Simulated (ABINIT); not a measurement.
Consider Sn.

```
CELL_PARAMETERS angstrom
5.88028 0.00000 0.00000
0.00000 5.88028 0.00000
0.00000 0.00000 3.19860
ATOMIC_POSITIONS crystal
Sn 0.00000 0.00000 0.00000
Sn 0.50000 0.50000 0.50000
Sn 0.00000 0.50000 0.25000
Sn 0.50000 0.00000 0.75000
```

Space group I4₁/amd; a structure from a database of computed crystals, not necessarily the ambient phase.

Theory: ABINIT Kohn-Sham DFT of a periodic cell, PBE, JTH PAW PBE v2.0 in ABINIT.

Question: What can the converged valence pseudo-density tell about the bonding?

Answer: Sn–Sn (3.05 Å): ρ at the midpoint is about 0.24 e/Å³.
Sn–Sn (3.20 Å): ρ is about 0.19 e/Å³ halfway.

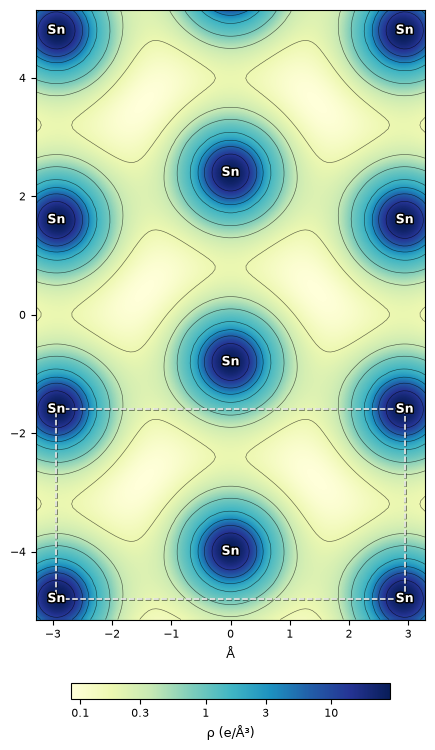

Computed valence pseudo-density on the (100) plane of the conventional cell. 

In a PAW calculation such maps are meaningful between the atoms, not at the nuclei.

Timing: the PBE single point behind this (2 atoms in its input) took 83 s on one thread of Arm Neoverse V1. The command was `abinit run.abi > log 2>&1`. The host was shared with other jobs.
